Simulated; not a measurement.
# Energy of InGaP₂ along a strain of the cell

System: InGaP₂ (R3m, 4 atoms in the cell).
Method: DFT PBEsol, scalar-relativistic, plane waves, PAW, PAW set soft_1, no spin polarisation.

The 6 runs differ only in the geometry, by a strain of the cell at fixed fractional positions. Against run 3, the strain is εzz = η. The structure derives from a Materials Project entry.

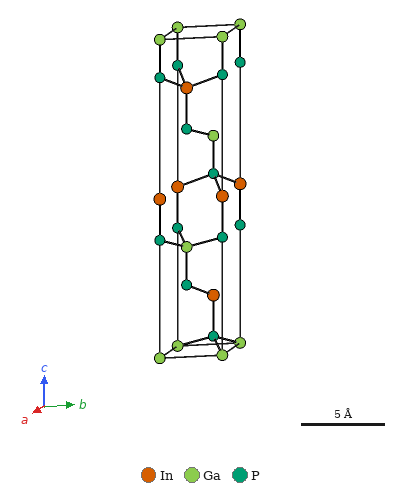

Figure 1. The structure of run 3 (ball-and-stick view of the cell 3 times as large as that of the calculation, set on its symmetry axes, seen slightly off an axis).

**Input of run 3**
```yaml
crystal:
  lattice:
    - [1.953, 1.1275650756, 6.5624482721]
    - [-1.953, 1.1275650756, 6.5624482721]
    - [0.0, -2.2551301516, 6.562448272]
  atoms:
    - { symbol: In, position: [0.5007151805, 0.5007151805, 0.5007151805] }
    - { symbol: Ga, position: [6.29082e-05, 6.29082e-05, 6.29082e-05] }
    - { symbol: P, position: [0.1193607922, 0.1193607922, 0.1193607922] }
    - { symbol: P, position: [0.6298601191, 0.6298601191, 0.6298601191] }
basis:
  ecutwfc: 420
kpoints:
  mp_grid: { grid: [9, 9, 9] }
hamiltonian:
  xc: pbesol
  pseudopotentials: { kind: paw, paw: { folder: soft_1 } }
scf:
  occupations: { method: gaussian, width: 0.05 }
output:
  forces: true
  stress: true
  eigenvalues: true
```

Command:
```bash
dft run input.yaml --threads 1 --pin off --max-ram 2048MiB --backend cpu --events-out ev --progress --plain --runs-dir out
```

Run 4 differs from it as follows:
```diff
-    - [1.953, 1.1275650756, 6.5624482721]
-    - [-1.953, 1.1275650756, 6.5624482721]
-    - [0.0, -2.2551301516, 6.562448272]
+    - [1.953, 1.1275650756, 6.6718333334]
+    - [-1.953, 1.1275650756, 6.6718333334]
+    - [0.0, -2.2551301516, 6.6718333333]
```

**Results, with one run withheld**

```tsv
run	strain parameter η (%)	free energy per atom, from the lowest run given (meV)	pressure (GPa)	gap on the mesh (eV)
1	−4.9999	47.24	9.35	1.08
2	−1.6668	6.69	5.50	0.99
3	0.0000	0.00	3.93	0.90
4	1.6668	?	?	?
5	3.3334	7.46	1.37	0.62
6	4.9999	19.55	0.34	0.46
```

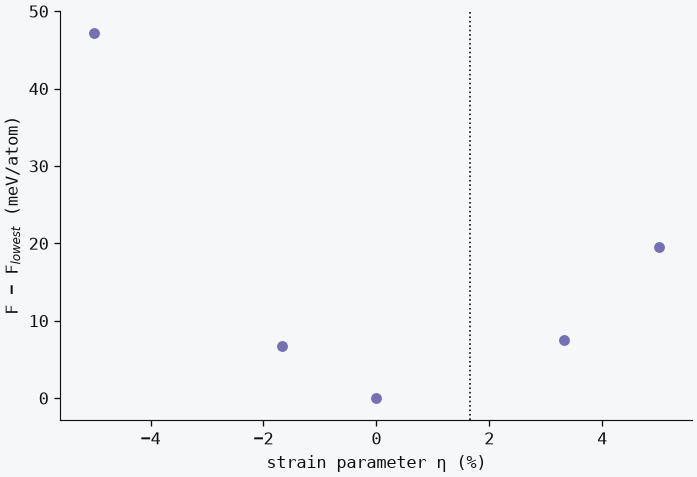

Figure 2. Free energy per atom of the runs given; the dotted line marks run 4.

Fit the runs given and predict run 4.

A cubic polynomial in the coordinate, fitted to the 5 runs given, misses them by at most 0.06 meV per atom. With x = η − 0.3333, it reads F = −0.48969 − 0.85317 x + 1.2963 x² − 0.041555 x³ (meV per atom). At run 4 it gives 0.58 meV per atom, and the run itself gives 0.62. The fit has its minimum at η = 0.6678 %. The gap on the mesh goes, without turning, from 1.08 eV in run 1 to 0.46 eV in run 6; run 4 has 0.77 eV. These are gaps of this functional on this mesh, which can miss the band edges; they aren't the measured gap.

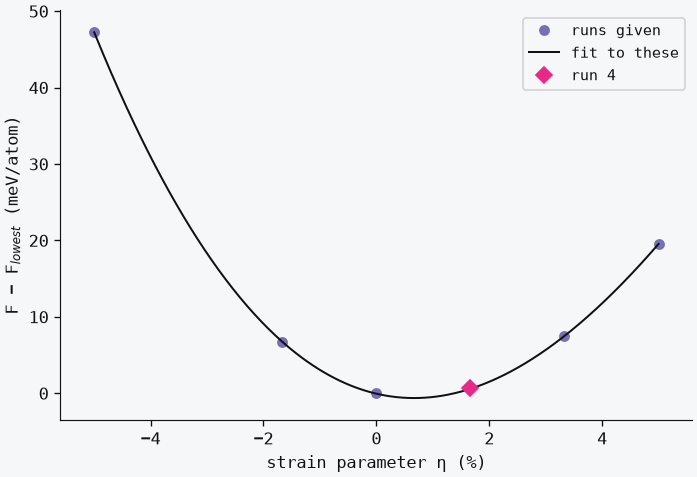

Figure 3. The fit and the withheld run.

**Output, shortened to warnings, some set-up lines, iterations and results (run 4)**
```
Warning: [file] the record states the generating functional pbe (its physics header spells it `PBE`), which answers neither for hamiltonian.xc's functional nor for the pbesol family's — results may be inconsistent (PPs are generated against a specific XC)
Warning: [file] the record states the generating functional pbe (its physics header spells it `PBE`), which answers neither for hamiltonian.xc's functional nor for the pbesol family's — results may be inconsistent (PPs are generated against a specific XC)
Warning: [file] the record states the generating functional pbe (its physics header spells it `PBE`), which answers neither for hamiltonian.xc's functional nor for the pbesol family's — results may be inconsistent (PPs are generated against a specific XC)
Basis set: ecut = 420 eV, 1745 PW (Γ), FFT grids on a1−a3, a2−a3, a3, exchange–correlation on 54×54×96 points (8 copies of the dense FFT grid, shifted against one another)
Symmetry: 6 space group operations
k-points: 85 of 729 (time reversal used)
Initial density: superposition of atomic densities (chi_scale 0.1, normalization cell, long waves kept (reshape's long-wave potential 0.03 eV rms))
[...]
SCF iter   1: F=—  HF=-10750.184351 eV  |F-HF|=—  |Δ(HF+E_count)|=         —  Δρ=3.94e-2  dr2=1.48e0  ethr=3.10e-3  ⟨swp⟩=7.1  Hψ=10270  notcnv=0
SCF iter   2: F=—  HF=-10749.845667 eV  |F-HF|=—  |Δ(HF+E_count)|=   3.39e-1  Δρ=2.22e-2  dr2=3.60e-1  ethr=3.10e-3  ⟨swp⟩=2.9  Hψ=3403  notcnv=0
SCF iter   3: F=—  HF=-10749.786080 eV  |F-HF|=—  |Δ(HF+E_count)|=   5.96e-2  Δρ=4.88e-3  dr2=2.22e-2  ethr=1.00e-3  ⟨swp⟩=2.3  Hψ=3777  notcnv=0
SCF iter   4: F=—  HF=-10749.776022 eV  |F-HF|=—  |Δ(HF+E_count)|=   1.01e-2  Δρ=2.25e-3  dr2=5.40e-3  ethr=6.16e-5  ⟨swp⟩=2.1  Hψ=3749  notcnv=0
SCF iter   5: F=—  HF=-10749.775075 eV  |F-HF|=—  |Δ(HF+E_count)|=   9.48e-4  Δρ=7.74e-4  dr2=7.11e-4  ethr=1.50e-5  ⟨swp⟩=2.0  Hψ=3601  notcnv=0
SCF iter   6: F=—  HF=-10749.775612 eV  |F-HF|=—  |Δ(HF+E_count)|=   5.38e-4  Δρ=2.51e-4  dr2=5.71e-5  ethr=1.98e-6  ⟨swp⟩=2.5  Hψ=2987  notcnv=0
SCF iter   7: F=—  HF=-10749.775653 eV  |F-HF|=—  |Δ(HF+E_count)|=   4.11e-5  Δρ=3.29e-5  dr2=9.00e-7  ethr=1.59e-7  ⟨swp⟩=2.4  Hψ=3254  notcnv=0
SCF iter   8: F=—  HF=-10749.775655 eV  |F-HF|=—  |Δ(HF+E_count)|=   1.66e-6  Δρ=1.03e-5  dr2=1.01e-7  ethr=2.78e-10  ⟨swp⟩=9.2  Hψ=10745  notcnv=0
SCF iter   9: F=-10749.775655 eV  HF=-10749.775655 eV  |F-HF|=2.35e-9  |Δ(HF+E_count)|=   1.22e-7  Δρ=4.18e-6  dr2=1.82e-8  ethr=2.78e-10  ⟨swp⟩=5.1  Hψ=7278  notcnv=0
SCF 1 converged in 9 iterations: F = -10749.775655 eV  dr2 = 1.82e-8
SCF converged after 9 iterations
Free energy (F): -10749.775655 eV
Harris-Foulkes:  -10749.775655 eV  (|F-HF|=2.35e-9)
Internal energy: -10749.775655 eV  (E = F + TS)
E sigma→0 (E₀):  -10749.775655 eV
Fermi energy:    7.921408 eV
--- Per-component energies (eV) ---
  E_band       = -102.765881
  E_kinetic    = 470.379769
  E_local      = -2988.478207  (includes V_loc(G=0)·N_el)
  E_nonlocal   = 302.041598
  E_hartree    = 1541.843382
  E_xc         = -349.380467
  E_vxc        = -268.587610  (∫ρ·V_xc dr)
  E_paw        = -7177.780477  (= ΣΔE_a)
  E_vpaw       = -701.808412  (= ΣTr[D̂ρ^β])
  E_aug_tail   = -0.000064  (compensation charges beyond the density's cutoff)
  E_ewald      = -2549.592264
  E_core_change = 1.191075  (= ΣΔE_core)
  E_smearing   = -0.000000  (= −TS)
  E_closure    = 0.000000  (closes the sum)
  Σ components = -10749.775655   (vs F -10749.775655, Δ=0.00e0)
--- Forces (eV/Å), atoms counted from 1 ---
  atom   1  In     0.00000000    -0.00000000     0.45870924
  atom   2  Ga     0.00000000    -0.00000000     0.29832873
  atom   3  P      0.00000000     0.00000000    -0.46605746
  atom   4  P      0.00000000     0.00000000    -0.29096836
  max |Σ_I F_I| component: 1.22e-5 eV/Å
--- Stress (GPa, compression-positive) ---
        4.705517       0.000000       0.000000
        0.000000       4.705517       0.000000
        0.000000       0.000000      -1.730755
  P = ⅓ Tr σ = 2.5601 GPa (25.601 kbar)
```

The program warns: the PAW datasets were made with another functional.

Time and hardware: 6 timed runs behind this (PBEsol single point; inputs of 4 atoms) needed 5.3 to 7.5 s of wall time each (median 5.8 s), on one thread of AMD EPYC 9R45 (Zen 5). The hosts were shared with other jobs. The program was a development build.
